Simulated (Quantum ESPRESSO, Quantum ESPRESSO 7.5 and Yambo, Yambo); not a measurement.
## A GW chain in Yambo: AgBr (Bromargyrite)

Aim: the G0W0 gap of AgBr (Bromargyrite) on PBE, step by step.

Method: PBE and many-body steps on it, plane waves, in Quantum ESPRESSO 7.5 and Yambo 5.3.0.

**1. The starting structure**

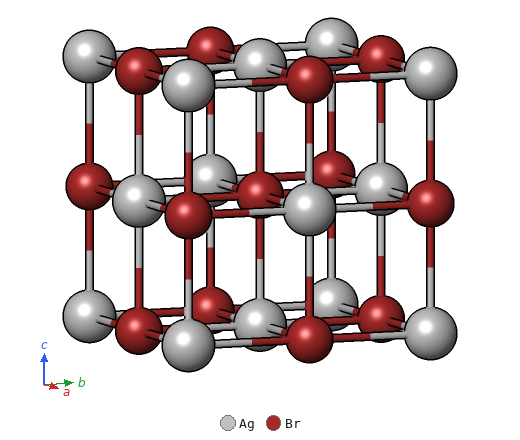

The starting structure, seen slightly off an axis (silver light grey, bromine red). This picture shows the conventional cell, with its axes. Some periodic images of atoms are drawn too.

The cell and positions come from the Crystallography Open Database and are kept as given unless a step says otherwise.

**2. Ground state**

This step: Quantum ESPRESSO 7.5; DFT, PBE, plane waves, norm-conserving pseudopotentials.

The ground-state density comes first.

Input file pw.in:

```
&control
  calculation = 'scf'
  prefix = 'x'
  outdir = 'o'
  pseudo_dir = 'pseudo'
/
&system
  ibrav = 0
  nat = 2
  ntyp = 2
  ecutwfc = 76.0
  nbnd = 23
  force_symmorphic = .true.
/
&electrons
  conv_thr = 1e-10
  electron_maxstep = 80
  mixing_beta = 0.5
/
ATOMIC_SPECIES
  Ag 107.87 Ag.upf
  Br 79.904 Br.upf
CELL_PARAMETERS angstrom
  0.0000000000 2.8872500000 2.8872500000
  2.8872500000 0.0000000000 2.8872500000
  2.8872500000 2.8872500000 0.0000000000
ATOMIC_POSITIONS crystal
  Ag 0.0000000000 0.0000000000 0.0000000000
  Br 0.5000000000 0.5000000000 0.5000000000
K_POINTS automatic
  6 6 6 0 0 0
```

The run is started by

```console
OMP_NUM_THREADS=1 mpirun -n 4 pw.x -nk 4 -in pw.in > pw.out
```

The log of the run:

```text
Program PWSCF v.7.5 starts

     This program is part of the open-source Quantum ESPRESSO suite
     for quantum simulation of materials; please cite
         "P. Giannozzi et al., J. Phys.:Condens. Matter 21 395502 (2009);
         "P. Giannozzi et al., J. Phys.:Condens. Matter 29 465901 (2017);
         "P. Giannozzi et al., J. Chem. Phys. 152 154105 (2020);
     in publications or presentations arising from this work. More details at
     Message from routine setup:
     using ibrav=0 with symmetry is DISCOURAGED, use correct ibrav instead

     G-vector sticks info

     bravais-lattice index     =            0
     lattice parameter (alat)  =       7.7161  a.u.
     unit-cell volume          =     324.8477 (a.u.)^3
     number of atoms/cell      =            2
     number of atomic types    =            2
     number of electrons       =        36.00
     number of Kohn-Sham states=           23
     kinetic-energy cutoff     =      76.0000  Ry
     charge density cutoff     =     304.0000  Ry
     scf convergence threshold =      1.0E-10
     mixing beta               =       0.5000
     number of iterations used =            8  plain     mixing
     Exchange-correlation= PBE
                           (   1   4   3   4   0   0   0)

     celldm(1)=   7.716107  celldm(2)=   0.000000  celldm(3)=   0.000000
     celldm(4)=   0.000000  celldm(5)=   0.000000  celldm(6)=   0.000000

     crystal axes: (cart. coord. in units of alat)
               a(1) = (   0.000000   0.707107   0.707107 )
               a(2) = (   0.707107   0.000000   0.707107 )
               a(3) = (   0.707107   0.707107   0.000000 )

     reciprocal axes: (cart. coord. in units 2 pi/alat)
               b(1) = ( -0.707107  0.707107  0.707107 )
               b(2) = (  0.707107 -0.707107  0.707107 )
               b(3) = (  0.707107  0.707107 -0.707107 )
     Pseudo is Norm-conserving + core correction, Zval = 19.0
     Generated using ONCVPSP code by D. R. Hamann
     Using radial grid of 1538 points,  6 beta functions with:
     Pseudo is Norm-conserving + core correction, Zval = 17.0
     Generated using ONCVPSP code by D. R. Hamann
     Using radial grid of 1098 points,  6 beta functions with:
     Ag               19.00   107.87000     Ag( 1.00)
     Br               17.00    79.90400     Br( 1.00)

     48 Sym. Ops., with inversion, found

   Cartesian axes

     site n.     atom                  positions (alat units)
         1        Ag     tau(   1) = (   0.0000000   0.0000000   0.0000000  )
         2        Br     tau(   2) = (   0.7071068   0.7071068   0.7071068  )

     number of k points=    16
                       cart. coord. in units 2pi/alat
        k(    1) = (   0.0000000   0.0000000   0.0000000), wk =   0.0092593
        k(    2) = (   0.1178511   0.1178511  -0.1178511), wk =   0.0740741
        k(    3) = (   0.2357023   0.2357023  -0.2357023), wk =   0.0740741
        k(    4) = (  -0.3535534  -0.3535534   0.3535534), wk =   0.0370370
        k(    5) = (   0.2357023   0.0000000  -0.0000000), wk =   0.0555556
        k(    6) = (   0.3535534   0.1178511  -0.1178511), wk =   0.2222222
        k(    7) = (  -0.2357023  -0.4714045   0.4714045), wk =   0.2222222
        k(    8) = (  -0.1178511  -0.3535534   0.3535534), wk =   0.2222222
        k(    9) = (   0.0000000  -0.2357023   0.2357023), wk =   0.1111111
        k(   10) = (   0.4714045   0.0000000  -0.0000000), wk =   0.0555556
     [... 4 further rows ...]
        k(   15) = (  -0.1178511  -0.3535534   0.5892557), wk =   0.2222222
        k(   16) = (  -0.7071068   0.2357023   0.0000000), wk =   0.1111111

     Dense  grid:    29123 G-vectors     FFT dimensions: (  45,  45,  45)

     Initial potential from superposition of free atoms

     starting charge      35.9995, renormalised to      36.0000
     Starting wfcs are   19 randomized atomic wfcs +    4 random wfcs

     per-process dynamical memory:    25.4 Mb

     Self-consistent Calculation

     iteration #  1     ecut=    76.00 Ry     beta= 0.50

     Threshold (ethr) on eigenvalues was too large:
     Diagonalizing with lowered threshold

     total energy              =    -580.82742874 Ry
     estimated scf accuracy    <       0.02654878 Ry

     iteration #  2     ecut=    76.00 Ry     beta= 0.50

     total energy              =    -580.83468106 Ry
     estimated scf accuracy    <       0.00494654 Ry

     iteration #  3     ecut=    76.00 Ry     beta= 0.50

     total energy              =    -580.83557517 Ry
     estimated scf accuracy    <       0.00030962 Ry

     iteration #  4     ecut=    76.00 Ry     beta= 0.50

     total energy              =    -580.83560811 Ry
     estimated scf accuracy    <       0.00002358 Ry

     iteration #  5     ecut=    76.00 Ry     beta= 0.50

     total energy              =    -580.83561060 Ry
     estimated scf accuracy    <       0.00000160 Ry

     iteration #  6     ecut=    76.00 Ry     beta= 0.50

     total energy              =    -580.83561080 Ry
     estimated scf accuracy    <       0.00000002 Ry

     iteration #  7     ecut=    76.00 Ry     beta= 0.50

     total energy              =    -580.83561081 Ry
     estimated scf accuracy    <          2.2E-09 Ry

     iteration #  8     ecut=    76.00 Ry     beta= 0.50

     total energy              =    -580.83561081 Ry
     estimated scf accuracy    <          3.8E-10 Ry

     iteration #  9     ecut=    76.00 Ry     beta= 0.50

     End of self-consistent calculation

          k = 0.0000 0.0000 0.0000 (  3695 PWs)   bands (ev):

   -80.6914 -51.2099 -51.2099 -51.2095 -51.2095 -51.2095 -44.2125 -44.2125
   -44.2125  -5.5764   6.6720   6.6720   6.6720   6.6726   6.6726   7.5251
     7.5251   7.5251  10.0695  19.3263  19.3263  19.3263  20.6112

          k = 0.1179 0.1179-0.1179 (  3632 PWs)   bands (ev):

   -80.6912 -51.2099 -51.2099 -51.2095 -51.2095 -51.2095 -44.2129 -44.2125
   -44.2125  -5.4768   6.0307   6.1077   6.1077   6.7427   6.7427   7.1277
     8.2043   8.2043  11.3616  17.4621  18.5440  18.5440  20.3500

          k = 0.2357 0.2357-0.2357 (  3633 PWs)   bands (ev):

   -80.6912 -51.2099 -51.2099 -51.2095 -51.2095 -51.2095 -44.2136 -44.2126
   -44.2126  -5.2644   4.7818   5.5376   5.5376   6.8890   6.8890   7.2082
     9.0342   9.0342  12.8929  16.0160  16.8812  16.8812  20.7101

          k =-0.3536-0.3536 0.3536 (  3648 PWs)   bands (ev):

     [... further k-points ...]

     highest occupied, lowest unoccupied level (ev):     9.3930   10.0695

!    total energy              =    -580.83561081 Ry
     estimated scf accuracy    <          9.5E-12 Ry

     The total energy is the sum of the following terms:
     one-electron contribution =    -317.34591710 Ry
     hartree contribution      =     165.01635383 Ry
     xc contribution           =     -90.89128098 Ry
     ewald contribution        =    -337.61476655 Ry

     convergence has been achieved in   9 iterations

     XML data file, charge density, pseudopotentials, collected wavefunctions

=------------------------------------------------------------------------------=
   JOB DONE.
=------------------------------------------------------------------------------=
```

Wall time 7.1 s (4 MPI ranks of Arm Neoverse V1, shared host); peak memory 0.26 GiB; 28 s of CPU time.

This step gave:

```
total energy               : -7902.6711 eV
gap                        : 0.6765 eV
k of the valence top       : 0, 0, -0.5
k of the conduction bottom : 0, 0, 0
least direct gap           : 2.544 eV
```

The gap is indirect, with the least direct gap 1.87 eV higher.

**3. Bands along the symmetry lines**

The cheap functional maps the bands first; the places of the edges decide which points the dearer methods must see.

Input file pw.in:

```
&control
  calculation = 'bands'
  prefix = 'x'
  outdir = 'o'
  pseudo_dir = 'pseudo'
/
&system
  ibrav = 0
  nat = 2
  ntyp = 2
  ecutwfc = 76.0
  nbnd = 24
  force_symmorphic = .true.
/
&electrons
  conv_thr = 1e-9
  electron_maxstep = 80
  diago_full_acc = .true.
  diago_thr_init = 5e-6
/
ATOMIC_SPECIES
  Ag 107.87 Ag.upf
  Br 79.904 Br.upf
CELL_PARAMETERS angstrom
  0.0000000000 2.8872500000 2.8872500000
  2.8872500000 0.0000000000 2.8872500000
  2.8872500000 2.8872500000 0.0000000000
ATOMIC_POSITIONS crystal
  Ag 0.0000000000 0.0000000000 0.0000000000
  Br 0.5000000000 0.5000000000 0.5000000000
K_POINTS crystal
  50
  0.00000000 0.00000000 0.00000000 1
  0.06250000 0.00000000 0.06250000 1
  0.12500000 0.00000000 0.12500000 1
  0.18750000 0.00000000 0.18750000 1
  0.25000000 0.00000000 0.25000000 1
  0.31250000 0.00000000 0.31250000 1
  0.37500000 0.00000000 0.37500000 1
  0.43750000 0.00000000 0.43750000 1
  0.50000000 0.00000000 0.50000000 1
  0.51562500 0.03125000 0.51562500 1
  0.53125000 0.06250000 0.53125000 1
  0.54687500 0.09375000 0.54687500 1
  0.56250000 0.12500000 0.56250000 1
  0.57812500 0.15625000 0.57812500 1
  0.59375000 0.18750000 0.59375000 1
  0.60937500 0.21875000 0.60937500 1
  0.62500000 0.25000000 0.62500000 1
  0.37500000 0.37500000 0.75000000 1
  0.32812500 0.32812500 0.65625000 1
  0.28125000 0.28125000 0.56250000 1
  0.23437500 0.23437500 0.46875000 1
  0.18750000 0.18750000 0.37500000 1
  0.14062500 0.14062500 0.28125000 1
  0.09375000 0.09375000 0.18750000 1
  0.04687500 0.04687500 0.09375000 1
  0.00000000 0.00000000 0.00000000 1
  0.06250000 0.06250000 0.06250000 1
  0.12500000 0.12500000 0.12500000 1
  0.18750000 0.18750000 0.18750000 1
  0.25000000 0.25000000 0.25000000 1
  0.31250000 0.31250000 0.31250000 1
  0.37500000 0.37500000 0.37500000 1
  0.43750000 0.43750000 0.43750000 1
  0.50000000 0.50000000 0.50000000 1
  0.50000000 0.46875000 0.53125000 1
  0.50000000 0.43750000 0.56250000 1
  0.50000000 0.40625000 0.59375000 1
  0.50000000 0.37500000 0.62500000 1
  0.50000000 0.34375000 0.65625000 1
  0.50000000 0.31250000 0.68750000 1
  0.50000000 0.28125000 0.71875000 1
  0.50000000 0.25000000 0.75000000 1
  0.50000000 0.21875000 0.71875000 1
  0.50000000 0.18750000 0.68750000 1
  0.50000000 0.15625000 0.65625000 1
  0.50000000 0.12500000 0.62500000 1
  0.50000000 0.09375000 0.59375000 1
  0.50000000 0.06250000 0.56250000 1
  0.50000000 0.03125000 0.53125000 1
  0.50000000 0.00000000 0.50000000 1
```

The log of the run:

```text
[banner, memory and clock lines left out]
Program PWSCF v.7.5 starts

     Atomic positions and unit cell read from directory:
     o/x.save/

     Message from routine setup:
     using ibrav=0 with symmetry is DISCOURAGED, use correct ibrav instead

     G-vector sticks info

     bravais-lattice index     =            0
     lattice parameter (alat)  =       7.7161  a.u.
     unit-cell volume          =     324.8477 (a.u.)^3
     number of atoms/cell      =            2
     number of atomic types    =            2
     number of electrons       =        36.00
     number of Kohn-Sham states=           24
     kinetic-energy cutoff     =      76.0000  Ry
     charge density cutoff     =     304.0000  Ry
     Exchange-correlation= PBE
                           (   1   4   3   4   0   0   0)

     celldm(1)=   7.716107  celldm(2)=   0.000000  celldm(3)=   0.000000
     celldm(4)=   0.000000  celldm(5)=   0.000000  celldm(6)=   0.000000

     crystal axes: (cart. coord. in units of alat)
               a(1) = (   0.000000   0.707107   0.707107 )
               a(2) = (   0.707107   0.000000   0.707107 )
               a(3) = (   0.707107   0.707107   0.000000 )

     reciprocal axes: (cart. coord. in units 2 pi/alat)
               b(1) = ( -0.707107  0.707107  0.707107 )
               b(2) = (  0.707107 -0.707107  0.707107 )
               b(3) = (  0.707107  0.707107 -0.707107 )
     Pseudo is Norm-conserving + core correction, Zval = 19.0
     Generated using ONCVPSP code by D. R. Hamann
     Using radial grid of 1538 points,  6 beta functions with:
     Pseudo is Norm-conserving + core correction, Zval = 17.0
     Generated using ONCVPSP code by D. R. Hamann
     Using radial grid of 1098 points,  6 beta functions with:
     Ag               19.00   107.87000     Ag( 1.00)
     Br               17.00    79.90400     Br( 1.00)

     48 Sym. Ops., with inversion, found

   Cartesian axes

     site n.     atom                  positions (alat units)
         1        Ag     tau(   1) = (   0.0000000   0.0000000   0.0000000  )
         2        Br     tau(   2) = (   0.7071068   0.7071068   0.7071068  )

     number of k points=    50
                       cart. coord. in units 2pi/alat
        k(    1) = (   0.0000000   0.0000000   0.0000000), wk =   0.0400000
        k(    2) = (   0.0000000   0.0883883   0.0000000), wk =   0.0400000
        k(    3) = (   0.0000000   0.1767767   0.0000000), wk =   0.0400000
[...]
[... 38 further rows ...]
        k(   49) = (   0.0441942   0.7071068   0.0000000), wk =   0.0400000
        k(   50) = (   0.0000000   0.7071068   0.0000000), wk =   0.0400000

     Dense  grid:    29123 G-vectors     FFT dimensions: (  45,  45,  45)

     The potential is recalculated from file :
     o/x.save/charge-density

     Starting wfcs are   19 randomized atomic wfcs +    5 random wfcs

     Band Structure Calculation

     End of band structure calculation

          k = 0.0000 0.0000 0.0000 (  3695 PWs)   bands (ev):

   -80.6914 -51.2099 -51.2099 -51.2095 -51.2095 -51.2095 -44.2126 -44.2126
   -44.2126  -5.5764   6.6719   6.6719   6.6719   6.6726   6.6726   7.5251
     7.5251   7.5251  10.0695  19.3263  19.3263  19.3263  20.6109  21.1270

          k = 0.0000 0.0884 0.0000 (  3655 PWs)   bands (ev):

[...]
k = 0.0000 0.1768 0.0000 (  3643 PWs)   bands (ev):

[...]
k =-0.0000 0.2652 0.0000 (  3635 PWs)   bands (ev):

[...]
k = 0.0000 0.4419-0.0000 (  3619 PWs)   bands (ev):

[...]
k =-0.0000 0.5303 0.0000 (  3623 PWs)   bands (ev):

[...]
k = 0.0000 0.6187-0.0000 (  3624 PWs)   bands (ev):

[...]
k = 0.4640 0.4640-0.0000 (  3627 PWs)   bands (ev):

[...]
k = 0.3315 0.3315-0.0000 (  3635 PWs)   bands (ev):

[...]
k = 0.3094 0.7071-0.0000 (  3656 PWs)   bands (ev):

[...]
k = 0.2210 0.7071-0.0000 (  3636 PWs)   bands (ev):

[...]
k = 0.1768 0.7071-0.0000 (  3634 PWs)   bands (ev):

[...]
k = 0.0442 0.7071 0.0000 (  3614 PWs)   bands (ev):

[...]
k = 0.0000 0.7071 0.0000 (  3612 PWs)   bands (ev):

[...]
-44.2131  -5.1219   5.2448   6.4122   6.6477   6.6477   6.8265   7.0645
     7.0645   7.1540  11.0344  16.4868  18.3896  20.3618  20.3618  24.3149

     XML data file, pseudopotentials, collected wavefunctions
```

It took 5.3 s on 4 MPI ranks; peak memory 0.23 GiB.

This step gave:

| Property | Result |
| --- | --- |
| gap | 0.6765 eV |
| k of the valence top | 0.5, 0.5, 0.5 |
| k of the conduction bottom | 0, 0, 0 |
| least direct gap | 2.544 eV |

The gap is 0.676 eV, as in the run before at this level.

The electronic bands at the labelled points (eV, zero at the top of the highest filled band):

| point | band 15 | band 16 | band 17 | band 18 | band 19 | band 20 | band 21 | band 22 |
| --- | --- | --- | --- | --- | --- | --- | --- | --- |
| Γ | -2.72 | -1.87 | -1.87 | -1.87 | 0.68 | 9.93 | 9.93 | 9.93 |
| X | -2.57 | -2.33 | -2.33 | -2.24 | 1.64 | 7.09 | 9.00 | 10.97 |
| U | -2.38 | -2.16 | -1.97 | -1.17 | 2.98 | 6.84 | 8.21 | 9.15 |
| jump to K | -2.38 | -2.16 | -1.97 | -1.17 | 2.98 | 6.84 | 8.21 | 9.15 |
| Γ | -2.72 | -1.87 | -1.87 | -1.87 | 0.68 | 9.93 | 9.93 | 9.93 |
| L | -2.43 | -2.09 | 0.00 | 0.00 | 3.79 | 6.49 | 6.81 | 6.81 |
| W | -2.32 | -2.23 | -2.23 | -1.48 | 3.76 | 7.15 | 7.68 | 7.68 |
| X | -2.57 | -2.33 | -2.33 | -2.24 | 1.64 | 7.09 | 9.00 | 10.97 |

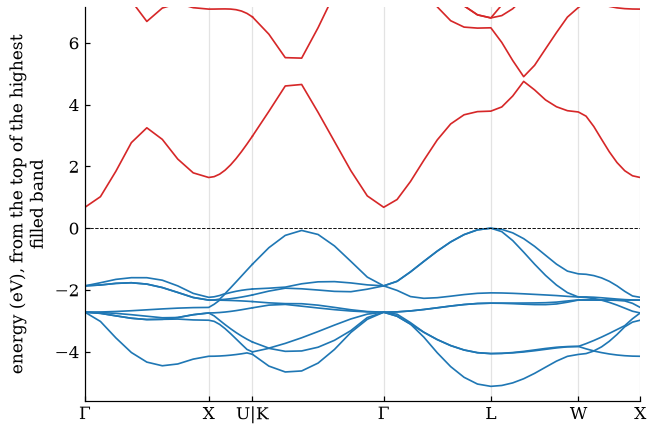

Electronic bands along the path; lines of filled and empty bands in two colours.

[end of part 1 of 3]

[Paths, hosts, dates, memory and timing lines, banners, echoed tables and standing remarks are left out of the program output.]

[Logs are printed without paths, hosts, clocks, repeated set-up lines and the standing remarks that a program may print on its own settings, such as how far it seeks lower states.]

[Runs of the session that timed out or met a known fault of the program may be left out.]

[Hosts, paths, dates, database ids (printed as entryN), source tags and the programs' standing remarks are cut or masked in the printed files.]
